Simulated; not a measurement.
# Run report: K$_{3}$GaF$_{6}$, single-point calculation

System: K$_{3}$GaF$_{6}$ (10 atoms in the cell).
Method: DFT PBE, scalar-relativistic, plane waves, PAW, no spin polarisation.

The structure derives from an entry of the Crystallography Open Database. Figures and captions count atoms from 1; the log counts them from 0 in places.

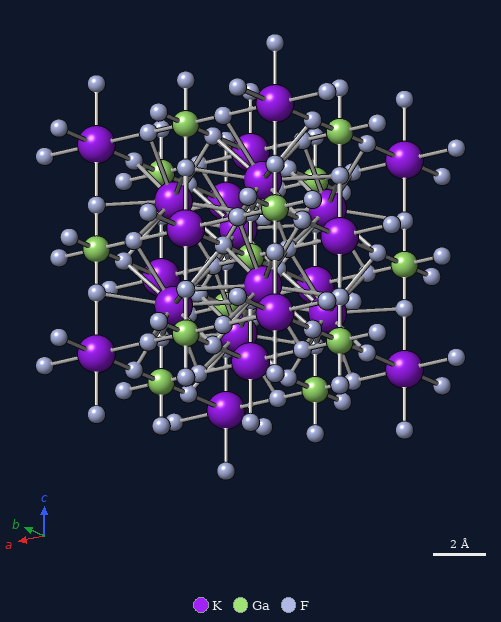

**Figure 1.** The structure (ball-and-stick view of the cell 4 times as large as that of the calculation, set on its symmetry axes, seen at an oblique angle; bonded neighbours outside the cell are drawn too).

### Key numbers

```tsv
quantity	value
outcome	converged
space group (tolerance 0.01 Å)	Fm-3m (225)
electrons treated	82
free energy	−13256.4458 eV
Fermi energy	5.482 eV
gap on the k-point mesh	6.56 eV
pressure	13.90 GPa
largest force (length of the vector)	3.093 eV/Å
hardware	2 threads of Arm Neoverse N1, 98 GiB of memory available, shared host
wall time	53 s (CPU time 100 s)
peak memory	0.48 GiB
```

### Notes

The cell is under a pressure of 13.9 GPa at this level, so it is not at its equilibrium volume.

### Input file
```yaml
crystal:
  lattice:
    - [0.0, 4.2440078367, 4.2440078367]
    - [4.2440078367, 0.0, 4.2440078367]
    - [4.2440078367, 4.2440078367, 0.0]
  atoms:
    - { symbol: K, position: [0.25, 0.25, 0.25] }
    - { symbol: K, position: [0.75, 0.75, 0.75] }
    - { symbol: K, position: [0.0, 0.0, 0.0] }
    - { symbol: Ga, position: [0.5, 0.5, 0.5] }
    - { symbol: F, position: [0.7098, 0.2902, 0.2902] }
    - { symbol: F, position: [0.2902, 0.7098, 0.2902] }
    - { symbol: F, position: [0.2902, 0.7098, 0.7098] }
    - { symbol: F, position: [0.7098, 0.2902, 0.7098] }
    - { symbol: F, position: [0.2902, 0.2902, 0.7098] }
    - { symbol: F, position: [0.7098, 0.7098, 0.2902] }
basis:
  ecutwfc: 420
  fft_grid_basis: typed
kpoints:
  mp_grid: { grid: [6, 6, 6] }
hamiltonian:
  xc: pbe
  pseudopotentials: { kind: paw }
scf:
  occupations: { method: gaussian, width: 0.05 }
output:
  forces: true
  stress: true
  eigenvalues: true
  bader: true
  write_density: true
  volumetric_format: npy
  elf: true
```

Run as:
```bash
dft run input.yaml --threads 2 --pin off --max-ram 4096MiB --backend cpu --events-out ev --progress --plain --runs-dir out
```

### Output
```
Engine: dft, aarch64-unknown-linux-gnu
Pseudopotentials: kind: paw
Pseudopotential: K, paw, valence charge 9, recommended cutoff 420 eV (normal), K.paw
Pseudopotential: Ga, paw, valence charge 13, recommended cutoff 420 eV (normal), Ga.paw
Pseudopotential: F, paw, valence charge 7, recommended cutoff 420 eV (normal), F.paw
Functional definition: PBE
  parameter kappa = 0.804
  parameter beta = 0.06672455060314922
  exchange = pbe_x(kappa = kappa, mu = beta*pi^2/3)
  correlation = pbe_c(beta = beta)
Crystal: 10 atoms, lattice volume = 152.883 Å³
Basis set: ecut = 420 eV, 2975 PW (Γ), exchange–correlation on 90×90×90 points (8 copies of the dense FFT grid, shifted against one another)
Bands: 51, of which v1, the nominal top of the filled ones, is band 41 counted from 1 (40 counted from 0)
Symmetry: 48 space group operations
Space group: Fm-3m (ITA 225), of the structure as read, at distance tolerance 5.3e-5 Å
k-points: 16 of 216
Non-local potential: K, projectors of the file, l = 0: 3, l = 1: 2, l = 2: 2
Non-local potential: Ga, projectors of the file, l = 0: 2, l = 1: 2, l = 2: 3, l = 3: 1
Non-local potential: F, projectors of the file, l = 0: 2, l = 1: 2, l = 2: 1
PAW form: soft (Blöchl's): semilocal exchange-correlation on the pseudo side does not see the compensation charge
PAW one-centre angular grid: K, 110 points (default); XC on 64 Gauss nodes
PAW one-centre angular grid: Ga, 590 points (default); XC on 64 Gauss nodes
PAW one-centre angular grid: F, 110 points (default); XC on 64 Gauss nodes
Initial density: superposition of atomic densities (neutral atoms: chi_scale 0, normalization atom), corrected by the library's trained network
Initial wavefunctions: pseudopotential atomic-orbital guess
Functional: x = pbe(κ = 0.804, μ = 0.2195149727645171), c = pbe(β = 0.06672455060314922)
SCF iter   1: F=—  HF=-13256.445182 eV  |F-HF|=—  |Δ(HF+E_count)|=         —  Δρ=7.94e-4  dr2=4.64e-4  ethr=1.77e-3  ⟨swp⟩=8.3  Hψ=3823  notcnv=0  defer=7
preconditioner: auto → Resta (q_TF=auto, 2.459 Å⁻¹)  ε∞=3.1  [insulator: Δε(μ)=6.564 eV  Ē_g=18.963 eV  σ=0.050 eV  W_gap=1.00  n_scr=50 (ndim 8)  ℏωp=27.2 eV  f_vac=0.135  D(μ)=0.00/eV (n_scr^D=0)  ε∞_Penn≈3.1]
SCF iter   2: F=—  HF=-13256.445364 eV  |F-HF|=—  |Δ(HF+E_count)|=   1.82e-4  Δρ=3.81e-4  dr2=1.45e-4  ethr=5.66e-7  ⟨swp⟩=2.1  Hψ=1610  notcnv=0  defer=12
SCF iter   3: F=—  HF=-13256.445584 eV  |F-HF|=—  |Δ(HF+E_count)|=   2.20e-4  Δρ=1.76e-4  dr2=3.85e-5  ethr=1.77e-7  ⟨swp⟩=2.0  Hψ=1317  notcnv=0  defer=12
SCF iter   4: F=—  HF=-13256.445816 eV  |F-HF|=—  |Δ(HF+E_count)|=   2.32e-4  Δρ=4.06e-5  dr2=3.55e-6  ethr=4.69e-8  ⟨swp⟩=2.0  Hψ=1391  notcnv=0  defer=12
SCF iter   5: F=—  HF=-13256.445816 eV  |F-HF|=—  |Δ(HF+E_count)|=   2.74e-7  Δρ=2.59e-5  dr2=8.89e-7  ethr=4.33e-9  ⟨swp⟩=2.0  Hψ=1273  notcnv=0  defer=12
SCF iter   6: F=-13256.445816 eV  HF=-13256.445816 eV  |F-HF|=3.15e-9  |Δ(HF+E_count)|=   3.20e-7  Δρ=9.07e-6  dr2=8.36e-8  ethr=1.22e-10  ⟨swp⟩=9.8  Hψ=4042  notcnv=0
SCF 1 converged in 6 iterations: F = -13256.445816 eV  dr2 = 8.36e-8
  greatest PAW one-centre occupation: 0.999 electrons in one spin orbital (limit 2), on the Ga atom at site 3 (counted from 0), in its partial waves of l = 2
SCF converged after 6 iterations
Free energy (F): -13256.445816 eV
Harris-Foulkes:  -13256.445816 eV  (|F-HF|=3.15e-9)
Internal energy: -13256.445816 eV  (E = F + TS)
E sigma→0 (E₀):  -13256.445816 eV
Fermi energy:    5.482096 eV
--- Per-component energies (eV) ---
  E_band       = -536.021558
  E_kinetic    = 2134.921351
  E_local      = -8245.816808  (includes V_loc(G=0)·N_el)
  E_nonlocal   = 918.442456
  E_hartree    = 3373.851887
  E_xc         = -957.908100
  E_vxc        = -1172.907517  (∫ρ·V_xc dr)
  E_paw        = -5552.904726  (= ΣΔE_a)
  E_vpaw       = -918.381572  (= ΣTr[D̂ρ^β])
  E_aug_tail   = 0.012158  (compensation charges beyond the density's cutoff)
  E_ewald      = -4927.044033
  E_smearing   = -0.000000  (= −TS)
  E_closure    = 0.000000  (closes the sum)
  Σ components = -13256.445816   (vs F -13256.445816, Δ=0.00e0)
--- Forces (eV/Å), atoms counted from 1 ---
  atom   1  K      0.00000000     0.00000000    -0.00000000
  atom   2  K     -0.00000000     0.00000000    -0.00000000
  atom   3  K      0.00000000     0.00000000    -0.00000000
  atom   4  Ga     0.00000000     0.00000000    -0.00000000
  atom   5  F     -3.09283246    -0.00000000    -0.00000000
  atom   6  F      0.00000000    -3.09283246     0.00000000
  atom   7  F      3.09283246     0.00000000    -0.00000000
  atom   8  F     -0.00000000     3.09283246     0.00000000
  atom   9  F     -0.00000000     0.00000000    -3.09283246
  atom  10  F     -0.00000000     0.00000000     3.09283246
  max |Σ_I F_I| component: 1.78e-15 eV/Å
--- Stress (GPa, compression-positive) ---
       13.895533      -0.000000       0.000000
        0.000000      13.895533       0.000000
        0.000000      -0.000000      13.895533
  P = ⅓ Tr σ = 13.8955 GPa (138.955 kbar)
--- Band table (eV; the first three rows and the last of 16) ---
  k-point 0: bands = ["-24.3212", "-24.2974", "-23.1690", "-18.5371", "-17.7533", "-17.7533", "-17.7533", "-17.6310", "-17.6310", "-7.9355", "-7.9355", "-7.9355", "-7.7992", "-7.7992", "-7.7992", "-7.6356", "-7.6356", "-7.6084", "-7.6084", "-7.6084", "-6.7668", "-6.7668", "-6.7668", "-2.6375", "-0.4389", "-0.4389", "-0.4389", "0.4851", "0.4851", "0.4851", "1.4931", "1.4931", "1.4931", "1.6212", "1.6212", "1.6212", "1.8760", "1.8760", "2.2013", "2.2013", "2.2013", "8.7625", "11.5987", "11.5987", "12.3935", "12.3935", "12.3935", "12.6490", "12.6490", "12.6490", "14.3606"]
  k-point 1: bands = ["-24.3190", "-24.2986", "-23.1690", "-18.5484", "-17.7487", "-17.7487", "-17.7454", "-17.6363", "-17.6363", "-7.9258", "-7.9258", "-7.9109", "-7.8158", "-7.8158", "-7.7849", "-7.6562", "-7.6562", "-7.6191", "-7.6095", "-7.6095", "-6.7928", "-6.7148", "-6.7148", "-2.5433", "-0.5165", "-0.4930", "-0.4930", "0.4775", "0.5097", "0.5097", "1.4459", "1.4459", "1.5022", "1.5103", "1.5703", "1.5703", "1.9703", "1.9703", "2.1715", "2.1715", "2.1818", "9.0735", "11.7439", "11.7439", "12.3090", "12.5024", "12.5024", "12.5799", "12.6700", "12.6700", "14.1090"]
  k-point 2: bands = ["-24.3135", "-24.3019", "-23.1691", "-18.5705", "-17.7379", "-17.7379", "-17.7298", "-17.6485", "-17.6485", "-7.9213", "-7.9213", "-7.8417", "-7.8252", "-7.8252", "-7.7730", "-7.7014", "-7.7014", "-7.6474", "-7.6080", "-7.6080", "-6.8381", "-6.6185", "-6.6185", "-2.3357", "-0.6920", "-0.5979", "-0.5979", "0.4713", "0.5672", "0.5672", "1.2638", "1.3326", "1.3326", "1.5336", "1.5336", "1.5480", "2.0647", "2.0647", "2.1390", "2.1480", "2.1480", "9.8780", "11.8516", "12.1183", "12.1183", "12.5287", "12.6261", "12.6261", "12.8034", "12.8034", "13.8778"]
  k-point 15: bands = ["-24.3082", "-24.3047", "-23.1696", "-18.5693", "-17.7597", "-17.7571", "-17.7398", "-17.6400", "-17.6236", "-7.8720", "-7.8519", "-7.8370", "-7.8156", "-7.8035", "-7.7459", "-7.6724", "-7.6715", "-7.6455", "-7.6275", "-7.6104", "-6.7743", "-6.7672", "-6.6818", "-2.4678", "-0.6410", "-0.4591", "-0.4557", "0.3655", "0.5789", "0.7020", "1.3560", "1.3829", "1.3900", "1.4133", "1.4497", "1.4965", "1.7610", "1.9260", "2.0132", "2.0288", "2.1401", "11.3053", "11.6225", "11.8171", "12.1288", "12.4030", "12.8674", "12.9054", "13.1616", "13.4025", "13.6900"]
--- Bader charges: 10 sites ---
  site symbol  charge [e]  shift [e]
     0      K      0.8980     0.0000
     1      K      0.8980     0.0000
     2      K      0.8619     0.0002
     3     Ga      2.1633     0.0224
     4      F     -0.8035     0.0037
     5      F     -0.8035     0.0037
     6      F     -0.8035     0.0037
     7      F     -0.8035     0.0037
     8      F     -0.8035     0.0037
     9      F     -0.8035     0.0037
  estimated error of the sums over rays = 4.3e-4 e
```

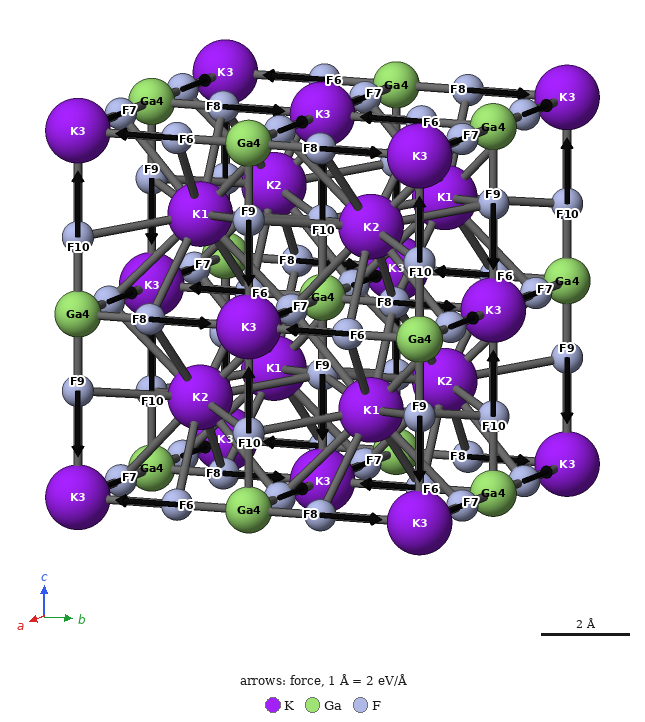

**Figure 2.** Forces on the atoms as black arrows (ball-and-stick view of the cell 4 times as large as that of the calculation, set on its symmetry axes, seen slightly off an axis; atoms are numbered from 1 in the order of the input). The largest act on all 6 F atoms (3.09 eV/Å). The geometry is not a stationary point of this energy.

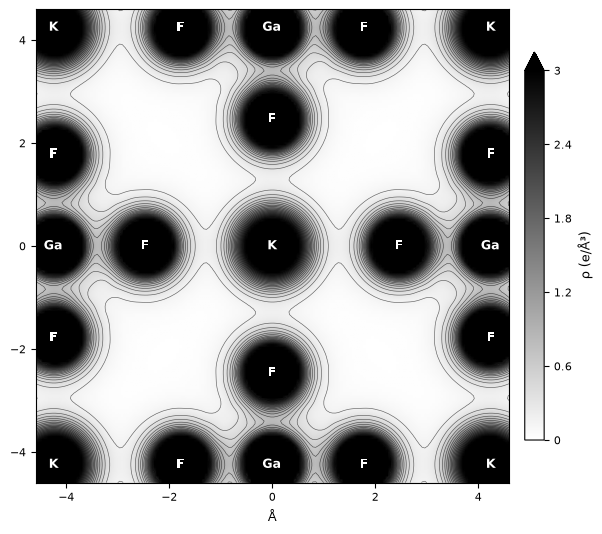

**Figure 3.** Valence electron density on the (001) plane of the conventional cell. Ga–F (1.78 Å): the density is about 0.84 e/Å³ at the midpoint. K–F (2.46 Å): ρ is about 0.19 e/Å³ halfway. Away from the nuclei the density in this plane falls to 0.009 e/Å³ at its lowest. The fields are those of the smooth PAW valence density.
